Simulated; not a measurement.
# Vibrations at H_i in TiAl2O5 (Cmcm)

Aim: the vibrational modes that H_i brings to TiAl2O5 (Cmcm) at charge +1. Model: a cell of 64 host atoms with 1 H put in, relaxed beforehand.

Program: an electronic-structure code. Level of theory: plane-wave PAW DFT, LDA; finite-displacement force constants among the atoms nearest to a defect, the others at rest. Results are calculated unless marked as measured.

## Step 1: The structure

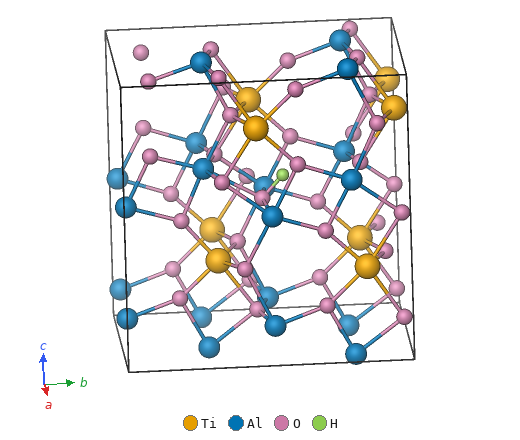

Start, viewed slightly off an axis; titanium orange, aluminium blue, oxygen pink, hydrogen green. Bonds to atoms that aren't drawn are left out. Some periodic images of atoms are drawn too.

The cell holds 65 atoms: 8 Ti, 16 Al, 40 O and 1 H. Its edges and angles: a = 7.148 Å, b = 9.270 Å, c = 9.542 Å, α = 90.0°, β = 90.0°, γ = 90.0°. It derives from TiAl2O5 (space group Cmcm). Nearest the centre at fractional (0.125, 0.336, 0.439): O20 at 0.89 Å, Al11 at 1.01 Å, H65 at 1.43 Å, O17 at 2.03 Å, O25 at 2.08 Å, O31 at 2.19 Å, O29 at 2.22 Å, Al10 at 2.39 Å. The cell carries charge +1.

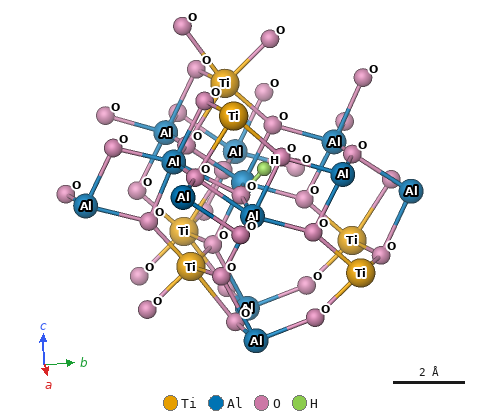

The atoms within 5 Å of the centre.

The cell's shortest repeat is 7.1 Å.

## Step 2: Vibrational modes, charge +1

Forces under small displacements give the force constants. A mode that lives on the defect needs only the atoms around it, at up to six displacements each.

The 14 atoms nearest to the defect's light atom are displaced in turn, the others stay at rest.

The choice cuts a shell of neighbours at 2.79 Å, so modes on the outermost atoms depend on the cut, which can also split degenerate modes.

File phon.qp1.n14/input.yaml:

```yaml
crystal:
  lattice:
    - [7.14781407, 0.0, 0.0]
    - [0.0, 9.27001454, 0.0]
    - [0.0, 0.0, 9.54202635]
  atoms:
    - { symbol: Ti, position: [-0.00157156656, 0.68652449452, 0.24758427736] }
    - { symbol: Ti, position: [0.24861068167, 0.1778291226, 0.24039616845] }
    - { symbol: Ti, position: [-0.00370787506, 0.31062282525, 0.74878931244] }
    - { symbol: Ti, position: [0.24861525516, 0.80691060517, 0.74840102105] }
    - { symbol: Al, position: [-0.00221992179, 0.63767096677, 0.94229048544] }
    - { symbol: Al, position: [0.24861594109, 0.13736607597, 0.93786259663] }
    - { symbol: Al, position: [-0.00121179077, 0.3591958013, 0.05318708236] }
    - { symbol: Al, position: [0.24861573871, 0.85408025411, 0.05116002306] }
    - { symbol: Al, position: [-0.0026843666, 0.64002245939, 0.55350378615] }
    - { symbol: Al, position: [0.24861347424, 0.13447951892, 0.56474355103] }
    - { symbol: Al, position: [-0.01288762799, 0.35898064314, 0.43898164855] }
    - { symbol: Al, position: [0.24861435849, 0.86026786253, 0.44162768189] }
    - { symbol: O, position: [-0.00109503858, 0.81022138956, 0.06440634389] }
    - { symbol: O, position: [0.24860982389, 0.30921817392, 0.06365120951] }
    - { symbol: O, position: [-0.00234307569, 0.18536966692, 0.93132678956] }
    - { symbol: O, position: [0.24861756646, 0.68371504769, 0.93043953548] }
    - { symbol: O, position: [3.056334e-05, 0.18693425579, 0.5640281928] }
    - { symbol: O, position: [0.24861513893, 0.68334877753, 0.56425976027] }
    - { symbol: O, position: [-0.00065246009, 0.8121478771, 0.43058674765] }
    - { symbol: O, position: [0.24860864806, 0.33774740792, 0.45368872372] }
    - { symbol: O, position: [0.00022162107, 0.5428012495, 0.11587629573] }
    - { symbol: O, position: [0.24860470316, 0.0400620494, 0.11403089969] }
    - { symbol: O, position: [-0.00359001089, 0.45282791663, 0.87973898247] }
    - { symbol: O, position: [0.24862200745, 0.95185016059, 0.87953118693] }
    - { symbol: O, position: [0.00346860616, 0.25884400991, 0.25573780658] }
    - { symbol: O, position: [0.24861402018, 0.76237078782, 0.24834868075] }
    - { symbol: O, position: [-0.00175657387, 0.73466774202, 0.74774564086] }
    - { symbol: O, position: [0.24861417644, 0.23473246041, 0.74852118615] }
    - { symbol: O, position: [-0.00676533418, 0.54392579404, 0.380193845] }
    - { symbol: O, position: [0.24861308897, 0.05280789445, 0.3851684134] }
    - { symbol: O, position: [0.0021497911, 0.45356364326, 0.61501325639] }
    - { symbol: O, position: [0.2486056082, 0.95014325674, 0.61632086279] }
    - { symbol: Ti, position: [0.49880341058, 0.68652840216, 0.24758958861] }
    - { symbol: Ti, position: [0.74861355441, 0.18312995664, 0.2483169275] }
    - { symbol: Ti, position: [0.50093251813, 0.31062936804, 0.74879639443] }
    - { symbol: Ti, position: [0.74861585459, 0.810114564, 0.74868807283] }
    - { symbol: Al, position: [0.49945145184, 0.63766934175, 0.9422990842] }
    - { symbol: Al, position: [0.74861384604, 0.1361546441, 0.94354548149] }
    - { symbol: Al, position: [0.49843639906, 0.3591890469, 0.05320243822] }
    - { symbol: Al, position: [0.74861571975, 0.85661155273, 0.05376667643] }
    - { symbol: Al, position: [0.49991481417, 0.6400252057, 0.55351320045] }
    - { symbol: Al, position: [0.74860990031, 0.13618452631, 0.55538105808] }
    - { symbol: Al, position: [0.51010556159, 0.35899022704, 0.43899359533] }
    - { symbol: Al, position: [0.74861674507, 0.85791163263, 0.44251735425] }
    - { symbol: O, position: [0.4983264419, 0.81022211853, 0.06440986171] }
    - { symbol: O, position: [0.74861843505, 0.30963831405, 0.06894896343] }
    - { symbol: O, position: [0.49957410005, 0.18537138852, 0.93133916097] }
    - { symbol: O, position: [0.74861344429, 0.68485462976, 0.93131358256] }
    - { symbol: O, position: [0.49719067427, 0.18693058903, 0.56402850638] }
    - { symbol: O, position: [0.74861677362, 0.68608979789, 0.56470690417] }
    - { symbol: O, position: [0.49788458047, 0.81215341127, 0.43058746779] }
    - { symbol: O, position: [0.74861299395, 0.30931063081, 0.43178717031] }
    - { symbol: O, position: [0.49701735751, 0.54280120007, 0.11588529045] }
    - { symbol: O, position: [0.74861593897, 0.04193917099, 0.11695434335] }
    - { symbol: O, position: [0.50079928387, 0.45282514464, 0.8797493871] }
    - { symbol: O, position: [0.74861130546, 0.95259512531, 0.88091830034] }
    - { symbol: O, position: [0.49375589711, 0.25884976905, 0.25572406596] }
    - { symbol: O, position: [0.7486158035, 0.76101531384, 0.24730664868] }
    - { symbol: O, position: [0.49898862846, 0.73466815975, 0.74773941984] }
    - { symbol: O, position: [0.74860956519, 0.23566617442, 0.74632661846] }
    - { symbol: O, position: [0.50398687026, 0.54393436198, 0.38020169371] }
    - { symbol: O, position: [0.74861975093, 0.04299796396, 0.38075953058] }
    - { symbol: O, position: [0.49511701923, 0.45356705869, 0.6150242212] }
    - { symbol: O, position: [0.74861824456, 0.95268635593, 0.61624236121] }
    - { symbol: H, position: [0.24856263362, 0.41155904445, 0.53111324225] }
  host:
    repeats: [2, 1, 1]
    atoms:
      - { symbol: Ti, position: [0.0, 0.68635935, 0.25] }
      - { symbol: Ti, position: [0.5, 0.18635935, 0.25] }
      # ... 30 more atoms of the perfect host
total_charge: 1
basis:
  ecutwfc: 420
  xc_grid: 2
hamiltonian:
  xc: lda
kpoints:
  mp_grid: { grid: [1, 1, 1] }
scf:
  occupations: { method: fermi_dirac, width: 0.01 }
  max_iter: 80
output: {}
checkpoint:
  read: "../qp1.relax_smeared.run"
  write: "../phon.qp1.n14.run"
  compress: false
  write_wavefunctions: false
  write_every: 100000
phonons:
  supercell: [1, 1, 1]
  displaced_sites: [8, 9, 10, 16, 17, 19, 27, 28, 30, 42, 48, 60, 62, 64]
```

On the command line:

```
dft run input.yaml --threads 4 --pin off --max-ram 7536MiB --backend cpu --events-out ev --progress --plain --runs-dir out
```

Numbers of over 12 decimals in the logs are rounded to 6 here.

Output:

```text
[... repeated set-up lines and file paths are left out, and long positions are rounded to six places ...]
Engine: dft, x86_64-unknown-linux-gnu
Pseudopotentials: kind: paw
Pseudopotential: Ti, paw, valence charge 12, recommended cutoff 420 eV (normal), Ti.paw
Pseudopotential: Al, paw, valence charge 3, recommended cutoff 420 eV (normal), Al.paw
Pseudopotential: O, paw, valence charge 6, recommended cutoff 420 eV (normal), O.paw
Pseudopotential: H, paw, valence charge 1, recommended cutoff 420 eV (normal), H.paw
Functional definition: SPW92
  exchange = slater_x
  correlation = pw_c
Crystal: 65 atoms, lattice volume = 632.258 Å³
Basis set: ecut = 420 eV, 12331 PW (Γ), exchange–correlation on 96×128×128 points (8 copies of the dense FFT grid, shifted against one another)
Bands: 257, of which v1, the nominal top of the filled ones, is band 192 counted from 1 (191 counted from 0)
Symmetry: 1 space group operations
k-points: 1
Non-local potential: Ti, projectors of the file, l = 0: 3, l = 1: 2, l = 2: 3, l = 3: 1
Non-local potential: Al, projectors of the file, l = 0: 2, l = 1: 2, l = 2: 1
Non-local potential: O, projectors of the file, l = 0: 2, l = 1: 2, l = 2: 1
Non-local potential: H, projectors of the file, l = 0: 2, l = 1: 1
PAW form: soft (Blöchl's): semilocal exchange-correlation on the pseudo side does not see the compensation charge
PAW frozen core: Ti, regenerated for the run's functional, and the local potential with it (the file was generated under x = pbe(κ = 0.804, μ = 0.219515), c = pbe(β = 0.066725))
PAW frozen core: Al, regenerated for the run's functional, and the local potential with it (the file was generated under x = pbe(κ = 0.804, μ = 0.219515), c = pbe(β = 0.066725))
PAW frozen core: O, regenerated for the run's functional, and the local potential with it (the file was generated under x = pbe(κ = 0.804, μ = 0.219515), c = pbe(β = 0.066725))
PAW one-centre angular grid: Ti, 590 points (default); XC on 64 Gauss nodes
PAW one-centre angular grid: Al, 110 points (default); XC on 64 Gauss nodes
PAW one-centre angular grid: O, 110 points (default); XC on 64 Gauss nodes
PAW one-centre angular grid: H, 110 points (default); XC on 64 Gauss nodes
Initial density: read from a saved state, or passed on in memory by an earlier SCF of this step, an earlier step, the calling program or the single point that the run made first
Stability of the state it starts from, as read at its close in the unpolarized treatment: not read negative (Ritz values of 1 − χ₀K, real part plus size of imaginary part, from 1.2 to 1.7, by its mixing steps under no symmetry)
Initial wavefunctions: those read from a saved state, or passed on in memory by an earlier step or the calling program
Functional: x = slater, c = lda
iter 1 solved again at ethr=7.63e-12 eV; its pass at ethr=3.10e-3 eV (dr2=2.93e-8 eV) is discarded
SCF iter   1: F=—  HF=-50143.990733 eV  |F-HF|=—  |Δ(HF+E_count)|=         —  Δρ=1.83e-6  dr2=2.92e-8  ethr=7.63e-12  ⟨swp⟩=2.0  Hψ=722  notcnv=0
preconditioner: auto → Resta (q_TF=auto, 2.511 Å⁻¹)  ε∞=5.1  [insulator: Δε(μ)=3.048 eV  Ē_g=13.056 eV  σ=0.010 eV  W_gap=1.00  n_scr=160 (ndim 8)  ℏωp=26.4 eV  f_vac=0.048  D(μ)=0.00/eV (n_scr^D=0)  ε∞_Penn≈5.1]
SCF iter   2: F=—  HF=-50143.990733 eV  |F-HF|=—  |Δ(HF+E_count)|=   2.38e-9  Δρ=9.80e-7  dr2=1.13e-8  ethr=7.59e-12  ⟨swp⟩=2.0  Hψ=354  notcnv=0
SCF iter   3: F=—  HF=-50143.990733 eV  |F-HF|=—  |Δ(HF+E_count)|=  2.47e-10  Δρ=6.98e-7  dr2=5.04e-9  ethr=2.95e-12  ⟨swp⟩=3.0  Hψ=418  notcnv=0
SCF iter   4: F=—  HF=-50143.990733 eV  |F-HF|=—  |Δ(HF+E_count)|=  2.47e-10  Δρ=4.04e-7  dr2=1.07e-9  ethr=1.31e-12  ⟨swp⟩=2.0  Hψ=412  notcnv=0
SCF iter   5: F=-50143.990733 eV  HF=-50143.990733 eV  |F-HF|=7.28e-12  |Δ(HF+E_count)|=  2.04e-10  Δρ=1.07e-7  dr2=5.05e-11  ethr=1.00e-12  ⟨swp⟩=3.0  Hψ=860  notcnv=0
SCF 1 converged in 5 iterations: F = -50143.990733 eV  dr2 = 5.05e-11
[...]
SCF 9 converged in 5 iterations: F = -50143.990715 eV  dr2 = 3.44e-12
[...]
SCF 10 converged in 11 iterations: F = -50143.990650 eV  dr2 = 1.70e-12
[...]
SCF 11 converged in 5 iterations: F = -50143.990650 eV  dr2 = 2.97e-12
[...]
SCF 12 converged in 11 iterations: F = -50143.990669 eV  dr2 = 2.00e-12
[...]
SCF 13 converged in 5 iterations: F = -50143.990666 eV  dr2 = 2.56e-12
[...]
SCF 14 converged in 9 iterations: F = -50143.990724 eV  dr2 = 2.75e-12
[...]
SCF 81 converged in 5 iterations: F = -50143.990665 eV  dr2 = 3.76e-12
[...]
SCF 82 converged in 10 iterations: F = -50143.990660 eV  dr2 = 5.03e-12
[...]
SCF 83 converged in 5 iterations: F = -50143.990676 eV  dr2 = 3.00e-12
[...]
SCF 84 converged in 10 iterations: F = -50143.990691 eV  dr2 = 4.51e-12
[...]
SCF 85 converged in 5 iterations: F = -50143.990682 eV  dr2 = 3.38e-12
SCF converged after 5 iterations
Free energy (F): -50143.990733 eV
Harris-Foulkes:  -50143.990733 eV  (|F-HF|=7.28e-12)
Internal energy: -50143.990733 eV  (E = F + TS)
E sigma→0 (E₀):  -50143.990733 eV
Fermi energy:    8.504240 eV
--- Per-component energies (eV) ---
  E_band       = -1809.476936
  E_kinetic    = 9705.285044
  E_local      = -24383.503959  (includes V_loc(G=0)·N_el)
  E_nonlocal   = 2208.556585
  E_hartree    = 9405.691738
  E_xc         = -4360.099081
  E_vxc        = -5246.636065  (∫ρ·V_xc dr)
  E_paw        = -20973.010924  (= ΣΔE_a)
  E_vpaw       = -2904.663371  (= ΣTr[D̂ρ^β])
  E_aug_tail   = 0.101254  (compensation charges beyond the density's cutoff)
  E_ewald      = -21754.387316
  E_core_change = 7.375927  (= ΣΔE_core)
  E_smearing   = -0.000000  (= −TS)
  E_closure    = -0.000000  (closes the sum)
  E_deformation_potential = 17.575296  (in the stress; not in F)
  Σ components = -50143.990733   (vs F -50143.990733, Δ=0.00e0)
--- Forces (eV/Å), atoms counted from 1 ---
  atom   1  Ti    -0.00062859     0.00068080    -0.00131321
  atom   2  Ti    -0.00003706     0.00191832     0.00319665
  [... 7 atoms left out ...]
  atom  10  Al    -0.00019726    -0.00763305     0.00702947
  atom  11  Al     0.00344882    -0.00629200     0.00479206
  [... 5 atoms left out ...]
  atom  17  O     -0.00208462    -0.00059691    -0.00185711
  [... 2 atoms left out ...]
  atom  20  O      0.00092842     0.00530856    -0.00426246
  [... 4 atoms left out ...]
  atom  25  O     -0.00547932     0.00052501    -0.00250628
  [... 3 atoms left out ...]
  atom  29  O     -0.00179641     0.00638391     0.00428484
  [... 1 atom left out ...]
  atom  31  O      0.00094356    -0.00004115     0.00041398
  [... 20 atoms left out ...]
  atom  52  O     -0.00144669     0.00068985     0.00253036
  [... 12 atoms left out ...]
  atom  65  H      0.00045631    -0.00112276    -0.00060495
  max |Σ_I F_I| component: 1.82e-6 eV/Å
--- Band table (eV) ---
  k-point 0: bands = ["-48.6254", "-48.5985", "-48.5760", "-48.5707", [... 249 left out ...] "17.7165", "17.7469", "17.7724", "17.9423"]
--- Phonons: 84 displaced members + reference (amplitude 0.0025 Å, Σ member SCF iterations 638) ---
  symmetry images taken by strict's conditions (phonons.symmetry_images: auto; settled by no image being taken that strict refuses)
  force constants formed among 14 of 65 sites (Al 8, Al 9, Al 10, O 16, O 17, O 19, O 27, O 28, O 30, Al 42, O 48, O 60, O 62, H 64); the other 51 at rest. The modes move the named sites alone.
  the frequencies, the zero-point energy and the sums are of the block with the acoustic sum rule laid on its rows. Row sums over every site: 2.4e-4 eV/Å² at the most
  transpose residual: 2.6e-4 eV/Å²
  largest component of a force at the reference: 7.6e-3 eV/Å on a named site, 8.2e-3 eV/Å on a site at rest
  frequencies among the named sites at Γ of the cell (cm⁻¹): 226.54 228.67 240.04 258.91 273.96 292.69 304.85 328.32 338.79 342.34 359.97 379.08 383.63 392.75 401.15 421.65 427.29 431.87 442.62 449.68 456.78 468.76 477.28 483.61 493.24 512.12 536.62 547.17 [...]
  unstable modes among the named sites: 0
  frequencies as built, with no sum rule (cm⁻¹): 226.54 228.67 240.04 258.91 273.97 292.69 304.85 328.32 338.79 342.34 359.97 379.08 383.63 392.75 401.15 421.65 427.29 431.88 442.62 449.68 456.78 468.76 477.28 483.61 493.24 512.12 536.62 547.17 559.64 610.39 [...]
  zero-point energy: 1.459644 eV/cell   skipped modes (ω ≤ 0): 0
  not written: the harmonic force-constant file, the file of eigenvectors (these modes' are written with the force constants), the density of states and the dispersion, which are of every site
```

It took 2.1 min on 4 threads of Intel Xeon 6975P-C (Granite Rapids), shared host; peak memory 1 GiB; 7.6 min of CPU time.

The column dr2 measures how far the density is from self-consistency, as an energy; F and HF (Harris–Foulkes) agree once it is small.

Frequencies (cm⁻¹): 227, 229, 240, 259, 274, 293, 305, 328, 339, 342, 360, 379, 384, 393, 401, 422, 427, 432, 443, 450, 457, 469, 477, 484, 493, 512, 537, 547, 560, 610, 629, 661, 692, 704, 712, 726, 742, 785, 813, 847, 1010, 3155.

The highest modes, neighbours within 0.3 cm⁻¹ together, with the atoms that hold the largest share of the mass-weighted motion:

| mode (cm⁻¹) | modes | mostly on | share |
| --- | --- | --- | --- |
| 3155 | 1 | H65 | 0.94 |
| 1010 | 1 | H65 | 0.85 |
| 847 | 1 | 4 O atoms | 0.87 |
| 813 | 1 | 4 O atoms | 0.89 |
| 785 | 1 | H65 and 5 O | 0.85 |
| 742 | 1 | 8 O atoms | 0.83 |
| 726 | 1 | 7 O atoms | 0.75 |
| 712 | 1 | 5 O atoms | 0.80 |
| 704 | 1 | 4 O atoms | 0.74 |
| 692 | 1 | O18 | 0.68 |
| 661 | 1 | 4 O atoms | 0.80 |
| 629 | 1 | 7 O atoms | 0.79 |

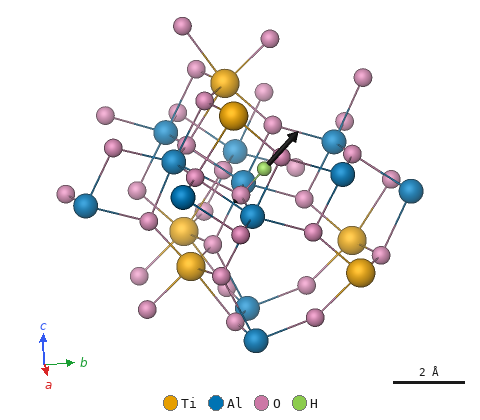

Displacements in the mode at 3155 cm⁻¹; arrows are exaggerated.

The same force constants with one atom's mass changed (harmonic; one of equivalent atoms and modes; a selection: the three modes with most weight on each atom were tried, and rows pass where the shift fits the atom's share). 0.113 u is the muon, whose zero-point motion makes the harmonic value poor.

| atom | mass (u) | new mass (u) | mode (cm⁻¹) | with the new mass (cm⁻¹) | old over new |
| --- | --- | --- | --- | --- | --- |
| H65 | 1.008 | 0.113 | 3155 | 9175 | 0.344 |
| H65 | 1.008 | 0.113 | 1010 | 2870 | 0.352 |
| H65 | 1.008 | 2.014 | 3155 | 2293 | 1.376 |
| H65 | 1.008 | 2.014 | 1010 | 742 | 1.361 |
| H65 | 1.008 | 3.016 | 3155 | 1924 | 1.640 |
| H65 | 1.008 | 3.016 | 1010 | 655 | 1.541 |
| O31 | 15.999 | 17.999 | 742 | 732 | 1.013 |
| O20 | 15.999 | 17.999 | 661 | 645 | 1.025 |
| O31 | 15.999 | 17.999 | 560 | 554 | 1.009 |
| O20 | 15.999 | 17.999 | 293 | 288 | 1.017 |
| O20 | 15.999 | 17.999 | 229 | 223 | 1.026 |

## Step 3: Fewer atoms displaced

How many atoms must move for the mode to settle, and what does each cost?

The input phon.qp1.n1/input.yaml has the atoms of phon.qp1.n14/input.yaml; these sections differ:

```yaml
checkpoint:
  read: "../qp1.relax_smeared.run"
  write: "../phon.qp1.n1.run"
  compress: false
  write_wavefunctions: false
  write_every: 100000
phonons:
  supercell: [1, 1, 1]
  displaced_sites: [64]
```

Output:

```text
[...]
Crystal: 65 atoms, lattice volume = 632.258 Å³
Basis set: ecut = 420 eV, 12331 PW (Γ), exchange–correlation on 96×128×128 points (8 copies of the dense FFT grid, shifted against one another)
Bands: 257, of which v1, the nominal top of the filled ones, is band 192 counted from 1 (191 counted from 0)
[... 1 set-up line as in the run before ...]
k-points: 1
[...]
--- Band table (eV) ---
[...]
force constants formed among 1 of 65 sites (H 64); the other 64 at rest. The modes move the named sites alone.
[...]
transpose residual: 8.3e-5 eV/Å²
[...]
frequencies among the named sites at Γ of the cell (cm⁻¹): 722.85 958.26 3067.60
  unstable modes among the named sites: 0
  frequencies as built, with no sum rule (cm⁻¹): 722.86 958.27 3067.61
  zero-point energy: 0.294382 eV/cell   skipped modes (ω ≤ 0): 0
[...]
[key lines of the parts left out:]
SCF converged after 5 iterations
Free energy (F): -50143.990733 eV
Fermi energy:    8.504240 eV
```

Wall time 12 s (4 threads); peak memory 0.98 GiB; 40 s of CPU time.

The three highest modes against the number of displaced atoms:

| atoms | modes (cm⁻¹) | time |
| --- | --- | --- |
| 1 | 3068, 958, 723 | 12 s |
| 2 | 3154, 964, 748 | 21 s |
| 4 | 3154, 980, 781 | 40 s |
| 8 | 3154, 1003, 798 | 74 s |
| 14 | 3155, 1010, 847 | 2.1 min |

## Step 4: Outcome

| Item | Value |
| --- | --- |
| atoms displaced | 14 |
| highest modes | 3155, 1010, 847, 813 cm⁻¹ |
| highest mode lies on | H65, share 0.94 |

**Reading.** The highest mode among the displaced atoms lies at 3155 cm⁻¹, with a share of 0.94 on H65. More than 3 % above the host's highest zone-centre mode (953 cm⁻¹, from a linear-response run of the host's unit cell, which may be at another functional or a lower cutoff, so it is good to some per cent) lie 3155 cm⁻¹ (H65), 1010 cm⁻¹ (H65). A mode above the host's spectrum can't spread into the crystal, and holding atoms can only lower the highest mode, so that one is local unless the host has higher modes off the zone centre. In the relaxed cell the nearest neighbours of H65 are O20 at 1.01 Å, O31 at 1.97 Å and O63 at 1.97 Å. Deuterium moves the 3155 cm⁻¹ mode to 2293 cm⁻¹, a ratio of 1.376 against √2 = 1.414 for a hydrogen on a fixed wall. These values are harmonic: anharmonicity lowers a free stretch of hydrogen by some per cent, and for hydrogen in a short hydrogen bond or a bridge it is much larger. The highest mode is within 1 % of its last value from 2 atoms on, at 21 s against 2.1 min. Limits: harmonic modes at zero temperature, the far atoms held, one cell of 65 atoms sampled at the zone centre, and LDA's own bond lengths, which move frequencies by a few per cent.

[Logs are printed without paths, hosts, clocks, repeated set-up lines and the standing remarks that a program may print on its own settings, such as how far it seeks lower states.]

[Hosts, paths, dates, database ids (printed as entryN), source tags and the programs' standing remarks are cut or masked in the printed files.]

[For some hosts the program warned that the k-mesh of the response run may be too coarse for force constants and the static dielectric constant; such warnings are not shown here.]
